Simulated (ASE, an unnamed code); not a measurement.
## C6BrNF4 (C2/c) (96 atoms): a reference run and its variants

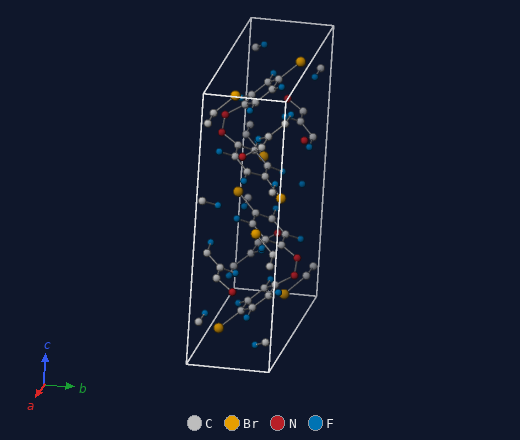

The cell (carbon light grey, bromine orange, nitrogen red, fluorine blue). Bonds to atoms that aren't drawn are left out. Some periodic images of atoms are drawn too.

The cell holds 96 atoms: 48 C, 8 Br, 8 N and 32 F. Cell: a = 13.707 Å, b = 5.597 Å, c = 18.138 Å, α = 90.0°, β = 103.3°, γ = 90.0°. It derives from C6BrNF4 (C2/c), repeated 1×1×1. C6BrNF4, space group C2/c, structure from the Crystallography Open Database, 1 x 1 x 1 conventional cells; every coordinate displaced by a Gaussian of 0.02 Å.

Geometry: as in the input.

Reference run: Kohn-Sham DFT, PBE, PAW (set soft_2), plane waves (unnamed code), cutoff 420 eV, k-mesh 1×3×1, gaussian smearing of 0.05 eV.

| Property | Result |
| --- | --- |
| r.m.s. force component | 1.067 eV/Å |
| pressure | 3.166 GPa |
| gap (highest filled to lowest empty level) | 1.666 eV |
| SCF cycles | 10 |
| time | 60 s on 4 threads of Arm Neoverse V2, shared host |

Q: Estimate how much each variant changes the results, and its time and memory.
- k-mesh 2×4×2
- functional PBEsol
- own harder PAW set (1050 eV)
- cutoff 600 eV
- support functions low
- cutoff 500 eV
- dispersion D3(BJ)
- Γ point alone

Each row is set against the plane-wave reference (Kohn-Sham DFT, PBE, PAW (set soft_2), plane waves; r.m.s. force component 1.07 eV/Å). Energies are set beside the reference only for runs with its functional, potentials and electron count. The program adds a Pulay correction for the finite basis to its stress, so pressure follows the cutoff otherwise than in a code without one. Times are for 4 threads of Arm Neoverse V2, shared host. The reference's time includes the DOS, ELF and grids, which some other runs skip.

| run | Δ force, r.m.s. (meV/Å) | share of r.m.s. force (%) | Δ energy (meV/atom) | Δ pressure (GPa) | Δ gap (eV) | cycles | time | host memory (GiB) |
| --- | --- | --- | --- | --- | --- | --- | --- | --- |
| reference | - | - | - | - | - | 10 | 60 s | 3.6 |
| k-mesh 2×4×2 | 0.545 | 0.0511 | -0.0493 | -0.0041 | -0.0055 | 10 | 4.8 min | 9.5 |
| functional PBEsol | 168 | 15.8 | - | -2.13 | -0.0423 | 11 | 57 s | 3.7 |
| own harder PAW set (1050 eV) | 16.8 | 1.57 | - | 0.0308 | -0.0011 | 16 | 5.6 min | 11 |
| cutoff 600 eV | 2.32 | 0.218 | -4.42 | -0.0062 | 3.0e-4 | 10 | 93 s | 5.8 |
| support functions low | 3.59 | 0.337 | -5.84 | -0.0063 | 3.0e-4 | 13 | 2.9 min | 3.5 |
| cutoff 500 eV | 1.50 | 0.141 | -3.65 | 0.0015 | 2.0e-4 | 10 | 72 s | 4.6 |
| dispersion D3(BJ) | 19.8 | 1.85 | - | -0.850 | 0 | 10 | 55 s | 3.7 |
| Γ point alone | 77.1 | 7.23 | -12.3 | -0.266 | 0.0108 | 10 | 16 s | 1.6 |

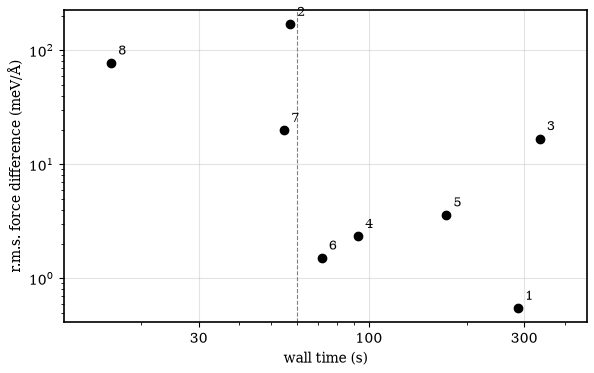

Force difference from the reference against wall time; the dashed line marks the reference's time. Points: 1 k-mesh 2×4×2; 2 functional PBEsol; 3 own harder PAW set (1050 eV); 4 cutoff 600 eV; 5 support functions low; 6 cutoff 500 eV; 7 dispersion D3(BJ); 8 Γ point alone.

Among the changes of functional, dispersion, potentials or spin set against this reference, functional PBEsol moves the forces most, by 168 meV/Å r.m.s. (16 %). Among numerical settings the force difference runs from 0.55 meV/Å (k-mesh 2×4×2) to 77 meV/Å (Γ point alone). At 96 atoms the run with support functions low takes roughly 2.9 times the time of plane waves (whose run also made extra analyses, so the like-for-like ratio is larger), in 13 SCF cycles against 10. Differences between support functions and plane waves include what basis error the plane-wave run still has. The cell is under 6 Å thick along one periodic direction, so every atom has periodic images of itself close by, which move with it.

[Hosts, paths, dates, database ids (printed as entryN), source tags and the programs' standing remarks are cut or masked in the printed files.]
